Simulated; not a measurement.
# Tm (P6_3/mmc): phonon-mediated transition temperature

Aim: the phonon-mediated transition temperature of Tm (P6_3/mmc) at ambient pressure, over a range of μ*. The cell shown first is the database's, unrelaxed.

Calculated with an electronic-structure code; DFT PBE, scalar-relativistic, plane waves, norm-conserving pseudopotentials, 4f of the trivalent lanthanide in the core.

## Step 1: Starting point

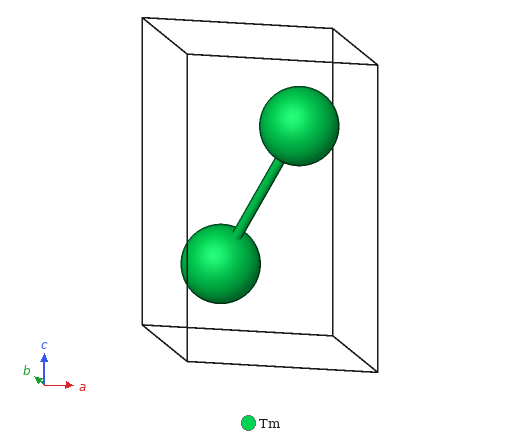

The starting structure, seen slightly off an axis (thulium green).

Coordinates:

```cif
data_structure
_symmetry_space_group_name_H-M 'P6_3/mmc'
_symmetry_Int_Tables_number 194
_cell_length_a 3.5375
_cell_length_b 3.5375
_cell_length_c 5.5546
_cell_angle_alpha 90.000
_cell_angle_beta 90.000
_cell_angle_gamma 120.000
_cell_volume 60.20
loop_
_atom_site_label
_atom_site_type_symbol
_atom_site_symmetry_multiplicity
_atom_site_Wyckoff_symbol
_atom_site_fract_x
_atom_site_fract_y
_atom_site_fract_z
_atom_site_occupancy
Tm1 Tm 2 c 0.33333 0.66667 0.25000 1
```

## Step 2: Electron–phonon run: the database cell, unrelaxed

The run that gives the couplings also evaluates McMillan's and Allen and Dynes's formulas and, where asked, the Eliashberg equations, over a range of μ*.

input.yaml reads:

```yaml
crystal:
  lattice:
    - [3.5375, 0.0, 0.0]
    - [-1.76875, 3.0635648659, 0.0]
    - [0.0, 0.0, 5.5546]
  atoms:
    - { symbol: Tm, position: [0.3333333333, 0.6666666667, 0.25] }
    - { symbol: Tm, position: [0.6666666667, 0.3333333333, 0.75] }
kpoints:
  mp_grid: { grid: [9, 9, 4] }
hamiltonian:
  xc: pbe
  pseudopotentials:
    kind: nc
    paw: { Tm: "pseudopotentials/pbe/nc/lanthanide_3plus/Tm.nc.paw" }
scf:
  occupations: { method: methfessel_paxton, width: 0.2 }
output:
  eigenvalues: true
phonons:
  method: dfpt
  qmesh: [3, 3, 2]
  temperatures: { t_max: 1000, t_step: 50 }
  qpath:
    path:
      - [[0.0, 0.0, 0.0], [0.5, 0.0, 0.0], [0.33333333, 0.33333333, 0.0], [0.0, 0.0, 0.0], [0.0, 0.0, 0.5], [0.5, 0.0, 0.5], [0.33333333, 0.33333333, 0.5], [0.0, 0.0, 0.5]]
      - [[0.5, 0.0, 0.5], [0.5, 0.0, 0.0]]
      - [[0.33333333, 0.33333333, 0.5], [0.33333333, 0.33333333, 0.0]]
    npoints: 10
  electrical_resistivity:
    mesh: [12, 12, 8]
    temperatures: [20.0, 50.0, 80.0, 100.0, 150.0, 200.0, 273.0, 300.0, 400.0, 500.0, 600.0, 800.0]
  superconductivity: { mesh: [12, 12, 8], eliashberg_equations: false }
```

On the command line:

```sh
$ dft run input.yaml --threads 4 --pin off --max-ram 10240MiB --backend cpu --events-out ev --progress --plain --runs-dir out
```

Numbers of over 12 decimals in the logs are rounded to 6 here.

The log of the run:

```text
Engine: dft, aarch64-unknown-linux-gnu
Pseudopotentials: kind: nc
Pseudopotential: Tm, nc, valence charge 11, recommended cutoff 680.284656 eV (normal), <dir>
Functional definition: PBE
  parameter kappa = 0.804
  parameter beta = 0.066725
  exchange = pbe_x(kappa = kappa, mu = beta*pi^2/3)
  correlation = pbe_c(beta = beta)
Crystal: 2 atoms, lattice volume = 60.197 Å³
Basis set: ecut = 680.284656 eV, 2429 PW (Γ), exchange–correlation on 64×64×96 points (8 copies of the dense FFT grid, shifted against one another)
Bands: 15, of which v1, the nominal top of the filled ones, is band 11 counted from 1 (10 counted from 0)
Symmetry: 24 space group operations
k-points: 36 of 324
Non-local potential: Tm, projectors of the file, l = 0: 2, l = 1: 2, l = 2: 2, l = 3: 1
Initial density: superposition of atomic densities (chi_scale 0.1, normalization cell)
Initial wavefunctions: pseudopotential atomic-orbital guess
Functional: x = pbe(κ = 0.804, μ = 0.219515), c = pbe(β = 0.066725)
SCF iter   1: F=—  HF=-2495.757998 eV  |F-HF|=—  |Δ(HF+E_count)|=         —  Δρ=1.43e-2  dr2=1.78e-1  ethr=3.10e-3  ⟨swp⟩=4.6  Hψ=2368  notcnv=0
preconditioner: auto → Kerker (q_TF=auto, 2.307 Å⁻¹)  [metal: Δε(μ)=0.049 eV  Ē_g=3.097 eV  σ=0.200 eV  W_gap=0.20  n_scr=10 (ndim 8)  ℏωp=11.7 eV  f_vac=0.000  D(μ)=2.93/eV (n_scr^D=22)]
SCF iter   2: F=—  HF=-2495.737244 eV  |F-HF|=—  |Δ(HF+E_count)|=   2.08e-2  S|Δr|=    0.00e0  Δρ=9.72e-3  dr2=8.10e-2  ethr=8.09e-4  ⟨swp⟩=1.0  Hψ=828  notcnv=0
SCF iter   3: F=—  HF=-2495.722001 eV  |F-HF|=—  |Δ(HF+E_count)|=   1.52e-2  S|Δr|=    0.00e0  Δρ=1.31e-3  dr2=7.33e-4  ethr=3.68e-4  ⟨swp⟩=2.7  Hψ=854  notcnv=0
SCF iter   4: F=—  HF=-2495.721906 eV  |F-HF|=—  |Δ(HF+E_count)|=   9.51e-5  S|Δr|=    0.00e0  Δρ=1.75e-4  dr2=8.58e-6  ethr=3.33e-6  ⟨swp⟩=2.0  Hψ=738  notcnv=0
SCF iter   5: F=—  HF=-2495.721906 eV  |F-HF|=—  |Δ(HF+E_count)|=   2.65e-7  S|Δr|=    0.00e0  Δρ=4.35e-5  dr2=8.74e-7  ethr=3.90e-8  ⟨swp⟩=2.4  Hψ=933  notcnv=0
SCF iter   6: F=—  HF=-2495.721906 eV  |F-HF|=—  |Δ(HF+E_count)|=   3.42e-7  S|Δr|=    0.00e0  Δρ=5.35e-6  dr2=1.05e-8  ethr=3.97e-9  ⟨swp⟩=1.1  Hψ=548  notcnv=0
SCF iter   7: F=—  HF=-2495.721906 eV  |F-HF|=—  |Δ(HF+E_count)|=   1.96e-9  S|Δr|=    0.00e0  Δρ=6.84e-7  dr2=2.53e-10  ethr=4.77e-11  ⟨swp⟩=2.2  Hψ=845  notcnv=0
SCF iter   8: F=—  HF=-2495.721906 eV  |F-HF|=—  |Δ(HF+E_count)|=  6.41e-11  S|Δr|=    0.00e0  Δρ=1.57e-7  dr2=1.40e-11  ethr=1.00e-12  ⟨swp⟩=5.8  Hψ=2424  notcnv=0
SCF iter   9: F=-2495.721906 eV  HF=-2495.721906 eV  |F-HF|=0.00e0  |Δ(HF+E_count)|=    0.00e0  S|Δr|=    0.00e0  Δρ=2.18e-8  dr2=2.58e-13  ethr=1.00e-12  ⟨swp⟩=5.0  Hψ=1996  notcnv=0
SCF 1 converged in 9 iterations: F = -2495.721906 eV  dr2 = 2.58e-13
NSCF: frozen V_eff on 36 k-points
NSCF: frozen V_eff on 75 k-points
DFPT response loops at q = (0, 0, 0) (fractional): preconditioner auto → Kerker (q_TF=auto, 2.307 Å⁻¹) (partly filled bands, converged f_vac=0.000); β = 1.00, the filter's whole step (`scf.mixing.beta` (0.50) is not read by the response loops under this deck's `scf.mixing.preconditioner`; to damp them name `kerker` or `kerker_dos`, under which they read `scf.mixing.beta`, and type it under 1.00, their step now; both keys bind the ground state too); Broyden in place of MSR1
NSCF: frozen V_eff on 150 k-points
DFPT response loops at q = (0, 0, -0.5) (fractional): mixed as the last ones told, above
NSCF: frozen V_eff on 270 k-points
DFPT response loops at q = (0, 0.333333, 0) (fractional): mixed as the last ones told, above
NSCF: frozen V_eff on 270 k-points
DFPT response loops at q = (0, 0.333333, -0.5) (fractional): mixed as the last ones told, above
NSCF: frozen V_eff on 270 k-points
DFPT response loops at q = (0.333333, 0.333333, 0) (fractional): mixed as the last ones told, above
NSCF: frozen V_eff on 270 k-points
DFPT response loops at q = (0.333333, 0.333333, -0.5) (fractional): mixed as the last ones told, above
SCF iter   1: F=—  HF=-2495.757998 eV  |F-HF|=—  |Δ(HF+E_count)|=         —  Δρ=1.43e-2  dr2=1.78e-1  ethr=3.10e-3  ⟨swp⟩=4.6  Hψ=2368  notcnv=0
SCF iter   2: F=—  HF=-2495.737244 eV  |F-HF|=—  |Δ(HF+E_count)|=   2.08e-2  S|Δr|=    0.00e0  Δρ=9.72e-3  dr2=8.10e-2  ethr=8.09e-4  ⟨swp⟩=1.0  Hψ=828  notcnv=0
SCF iter   3: F=—  HF=-2495.722001 eV  |F-HF|=—  |Δ(HF+E_count)|=   1.52e-2  S|Δr|=    0.00e0  Δρ=1.31e-3  dr2=7.33e-4  ethr=3.68e-4  ⟨swp⟩=2.7  Hψ=854  notcnv=0
SCF iter   4: F=—  HF=-2495.721906 eV  |F-HF|=—  |Δ(HF+E_count)|=   9.51e-5  S|Δr|=    0.00e0  Δρ=1.75e-4  dr2=8.58e-6  ethr=3.33e-6  ⟨swp⟩=2.0  Hψ=738  notcnv=0
SCF iter   5: F=—  HF=-2495.721906 eV  |F-HF|=—  |Δ(HF+E_count)|=   2.65e-7  S|Δr|=    0.00e0  Δρ=4.35e-5  dr2=8.74e-7  ethr=3.90e-8  ⟨swp⟩=2.4  Hψ=933  notcnv=0
SCF iter   6: F=—  HF=-2495.721906 eV  |F-HF|=—  |Δ(HF+E_count)|=   3.42e-7  S|Δr|=    0.00e0  Δρ=5.35e-6  dr2=1.05e-8  ethr=3.97e-9  ⟨swp⟩=1.1  Hψ=548  notcnv=0
SCF iter   7: F=—  HF=-2495.721906 eV  |F-HF|=—  |Δ(HF+E_count)|=   1.96e-9  S|Δr|=    0.00e0  Δρ=6.84e-7  dr2=2.53e-10  ethr=4.77e-11  ⟨swp⟩=2.2  Hψ=845  notcnv=0
SCF iter   8: F=—  HF=-2495.721906 eV  |F-HF|=—  |Δ(HF+E_count)|=  6.32e-11  S|Δr|=    0.00e0  Δρ=1.57e-7  dr2=1.40e-11  ethr=1.00e-12  ⟨swp⟩=3.0  Hψ=1445  notcnv=0
SCF iter   9: F=-2495.721906 eV  HF=-2495.721906 eV  |F-HF|=4.55e-13  |Δ(HF+E_count)|=  4.55e-13  S|Δr|=    0.00e0  Δρ=2.24e-8  dr2=2.72e-13  ethr=1.00e-12  ⟨swp⟩=2.0  Hψ=1075  notcnv=0
SCF 2 converged in 9 iterations: F = -2495.721906 eV  dr2 = 2.72e-13
NSCF: frozen V_eff on 36 k-points
NSCF: frozen V_eff on 36 k-points
[...]
SCF converged after 9 iterations
Stability not checked: this state was not tested for a lower state beside it, because cold or Methfessel-Paxton smearing, or corrected tetrahedra, fill the levels in a way that the test cannot read (fill_not_monotonic; see scf.lower_state_search)
Free energy (F): -2495.721906 eV
Harris-Foulkes:  -2495.721906 eV  (|F-HF|=0.00e0)
Internal energy: -2495.725542 eV  (E = F + TS)
E sigma→0 (E₀):  -2495.722815 eV
Entropy (-TS):   0.003636 eV (1.818 meV/atom)
Fermi energy:    10.187795 eV
--- Per-component energies (eV) ---
  E_band       = -299.663780
  E_kinetic    = 622.598995
  E_local      = -1197.883330  (includes V_loc(G=0)·N_el)
  E_nonlocal   = -35.664346
  E_hartree    = 365.805189
  E_xc         = -633.195940
  E_vxc        = -420.325470  (∫ρ·V_xc dr)
  E_ewald      = -1617.386110
  E_smearing   = 0.003636  (= −TS)
  E_closure    = 0.000000  (closes the sum)
  Σ components = -2495.721906   (vs F -2495.721906, Δ=0.00e0)
--- Band table (eV; the first three rows and the last of 36) ---
[...]
q = [0.3333, 0.3333, 0.0000] (star 2, 2 solved perturbations in 192 linear systems a pass and spin channel, the states on 135 of 324 k-point pairs; hermiticity 4.21e-9, symmetrization 4.21e-9): 87.68 87.68 90.76 90.76 100.10 111.26
  q = [0.3333, 0.3333, -0.5000] (star 2, 2 solved perturbations in 192 linear systems a pass and spin channel, the states on 135 of 324 k-point pairs; hermiticity 2.25e-8, symmetrization 6.49e-11): 55.57 55.57 97.82 97.82 99.76 99.76
  sum rule: each row above includes the acoustic sum rule's correction from the zone centre's row sums; it moved no ω² by more than (0.16 cm⁻¹)²
  mesh force constants: q→R imaginary residual 0.00e0; ASR residual 1.674e-5 → 0.000e0 eV/Å²; symmetrization residual 1.776e-15 eV/Å²
  interpolated dispersion: 93 rows × 6 modes
  density of states and harmonic sums: on the 21×21×12 q-mesh, interpolated from the force constants of a 3×3×2 supercell (no non-analytic term)
  largest difference from the sums on the solved wave vectors: F 4.75e-2 eV, S 6.18e-5 and C_V 1.43e-5 eV/K
  zero-point energy: 0.030183 eV/cell   skipped modes (ω ≤ 0): 3   left out of the sums: 9.45e-5 of the cell's modes: C_V's classical limit lies that fraction below 3 k_B per atom; for a crystal, a wire or a layer, F and S can be off by more, and a phonons.interpolated_qmesh denser along its periods is the remedy for the sampling
--- Electrical resistivity: potentials and phonons of a 3×3×2 supercell ---
  scattering by harmonic phonons alone, with no dipole-dipole term; scattering by other electrons, impurities, surfaces and spin disorder is left out, and so is spin–orbit coupling
  the resistivity is that of a variational response, whose dependence on the energy is improved iteratively
  at the Fermi level of each mesh (of a tensor a third of its trace):
           mesh   spin    states/(eV spin)  plasma energy (eV)         λ      λ_tr    ħω_log (meV)
        12×12×8                     1.6704              4.0693    0.5970    0.6668           8.649
          6×6×4                     1.7753              3.6856    0.6177    0.7168           8.699
  resistivity on the deck's mesh, µΩ·cm:
     T (K)       trace/3  mesh converged            xx            yy            zz    lowest order   relaxation time
     20.00     4.0692e-1              no     4.8978e-1     4.8978e-1     2.4121e-1       6.6024e-1         4.2575e-1
     50.00      5.6810e0              no      6.7653e0      6.7653e0      3.5124e0        6.2642e0          5.3867e0
     80.00      1.1831e1              no      1.4107e1      1.4107e1      7.2789e0        1.2413e1          1.1111e1
    100.00      1.5710e1              no      1.8738e1      1.8738e1      9.6550e0        1.6367e1          1.4737e1
    150.00      2.5024e1              no      2.9845e1      2.9845e1      1.5384e1        2.5969e1          2.3456e1
    200.00      3.4128e1              no      4.0684e1      4.0684e1      2.1017e1        3.5420e1          3.1987e1
    273.00      4.7343e1              no      5.6398e1      5.6398e1      2.9234e1        4.9216e1          4.4381e1
    300.00      5.2243e1              no      6.2221e1      6.2221e1      3.2287e1        5.4355e1          4.8978e1
    400.00      7.0541e1              no      8.3963e1      8.3963e1      4.3696e1        7.3659e1          6.6156e1
    500.00      8.9131e1              no      1.0604e2      1.0604e2      5.5305e1        9.3443e1          8.3604e1
    600.00      1.0799e2              no      1.2842e2      1.2842e2      6.7125e1        1.1368e2          1.0129e2
    800.00      1.4617e2              no      1.7358e2      1.7358e2      9.1348e1        1.5520e2          1.3701e2
  mean free path at 20 K (of a tensor a third of its trace): 364 nm by what each carries, 284 by the Fermi surface alone
  mean free path at 50 K (of a tensor a third of its trace): 23.2 nm by what each carries, 20.2 by the Fermi surface alone
  mean free path at 80 K (of a tensor a third of its trace): 10.7 nm by what each carries, 9.73 by the Fermi surface alone
  mean free path at 100 K (of a tensor a third of its trace): 8.03 nm by what each carries, 7.32 by the Fermi surface alone
  mean free path at 150 K (of a tensor a third of its trace): 5.02 nm by what each carries, 4.60 by the Fermi surface alone
  mean free path at 200 K (of a tensor a third of its trace): 3.67 nm by what each carries, 3.37 by the Fermi surface alone
  mean free path at 273 K (of a tensor a third of its trace): 2.64 nm by what each carries, 2.43 by the Fermi surface alone
  mean free path at 300 K (of a tensor a third of its trace): 2.39 nm by what each carries, 2.20 by the Fermi surface alone
  mean free path at 400 K (of a tensor a third of its trace): 1.77 nm by what each carries, 1.63 by the Fermi surface alone
  mean free path at 500 K (of a tensor a third of its trace): 1.41 nm by what each carries, 1.29 by the Fermi surface alone
  mean free path at 600 K (of a tensor a third of its trace): 1.17 nm by what each carries, 1.06 by the Fermi surface alone
  mean free path at 800 K (of a tensor a third of its trace): 0.884 nm by what each carries, 0.786 by the Fermi surface alone
  the resistivity times a path that all electrons share, by the Fermi surface of the deck's mesh alone (a third of the trace): 1.162e-15 Ω·m²
  not converged in the mesh (λ; λ_tr; the resistivity at 20 K by 24.12 %; the resistivity at 50 K by 34.45 %; the resistivity at 80 K by 36.30 %; the resistivity at 100 K by 36.20 %; the resistivity at 150 K by 35.28 %; the resistivity at 200 K by 34.33 %; the resistivity at 273 K by 33.01 %; the resistivity at 300 K by 32.52 %; the resistivity at 400 K by 30.61 %; the resistivity at 500 K by 28.69 %; the resistivity [...]
  vibrations of 18 cells: unjudged by the run; compare a larger repeat
  the changes of the potential over all sites missed a rigid shift's by 0.00 % (the site terms' by 0.00 %)
  at the force constants' own smearing the fine mesh and the k-points of their solves give squared frequencies that differ by 14.0 % of the larger at the most, at (0, 0, 0)
--- Superconductivity: potentials and phonons of a 3×3×2 supercell ---
  pairing by harmonic phonons, in the closed forms alone; spin fluctuations are left out, and so is spin–orbit coupling
           mesh         λ    ħω_log (meV)  μ* declared at (meV)
        12×12×8    0.5970           8.649                9.277
          6×6×4    0.6177           8.699                9.327
  λ by the species' shares of the modes' patterns: Tm 0.5970
  transition temperature on the deck's mesh (K), isotropic and anisotropic, restricted to the Fermi surface (FSR) and over the full bandwidth (FBW), and the last with the density of states resolved in a narrower window:
        μ*   McMillan   Allen–Dynes      iso. FSR      iso. FBW    aniso. FSR    aniso. FBW  narrow window
      0.08      2.770         2.850             -             -             -             -              -
      0.10      2.261         2.321             -             -             -             -              -
      0.12      1.799         1.842             -             -             -             -              -
      0.13      1.586         1.623             -             -             -             -              -
      0.14      1.387         1.418             -             -             -             -              -
      0.16      1.030         1.052             -             -             -             -              -
      0.20      0.489         0.498             -             -             -             -              -
  not judged without the Eliashberg equations: between neighbouring meshes, the two finest first, λ moves by 3.48 %
  vibrations of 18 cells: unjudged by the run; compare a larger repeat
  the changes of the potential over all sites missed a rigid shift's by 0.00 % (the site terms' by 0.00 %)
  at the force constants' own smearing the fine mesh and the k-points of their solves give squared frequencies that differ by 14.0 % of the larger at the most, at (0, 0, 0)
```

Elapsed: 4.4 min, on 4 threads of Arm Neoverse V2, shared host; peak memory 2.2 GiB; 17 min of CPU time.

This run has no spin polarisation, although Tm can carry a moment.

Numbers from this step:

* volume per atom: 30.10 Å³
* metallic on mesh: yes
* gap on the k-mesh: 0 eV
* zero point energy: 0.03018 eV/cell
* share of imaginary modes in the plain interpolation between solved wavevectors: 0
* highest frequency, solved or plainly interpolated: 117.5 cm⁻¹
* Debye temperature (second moment): 156 K
* resistivity at 300 K: 52.24 μΩ cm, mean of the axes
* coupling constant λ: 0.597
* density of states at the Fermi level: 1.67 states/eV a spin and cell
* log mean phonon energy ħω_log: 8.649 meV
* transport coupling constant λ_tr: 0.6562, 0.6562, 0.688 (xx, yy, zz)
* Drude plasma energy: 3.519, 3.519, 4.991 eV (xx, yy, zz)
* resistivity times mean free path: 14.09, 14.09, 6.698 × 10⁻¹⁶ Ω m² (xx, yy, zz)
* second-moment phonon energy ħω₂: 9.277 meV
* coupling λ by branch: 0.15, 0.125, 0.0983, 0.0865, 0.0799, 0.0576 (branches by rank of frequency)

Transition temperatures:

| μ* | McMillan Tc (K) | Allen–Dynes Tc (K) |
| --- | --- | --- |
| 0.08 | 2.77 | 2.85 |
| 0.1 | 2.26 | 2.32 |
| 0.12 | 1.8 | 1.84 |
| 0.13 | 1.59 | 1.62 |
| 0.14 | 1.39 | 1.42 |
| 0.16 | 1.03 | 1.05 |
| 0.2 | 0.489 | 0.498 |

[end of part 1 of 2]

[Logs are printed without paths, hosts, clocks, repeated set-up lines and the standing remarks that a program may print on its own settings, such as how far it seeks lower states.]

[Hosts, paths, dates, database ids (printed as entryN), source tags and the programs' standing remarks are cut or masked in the printed files.]
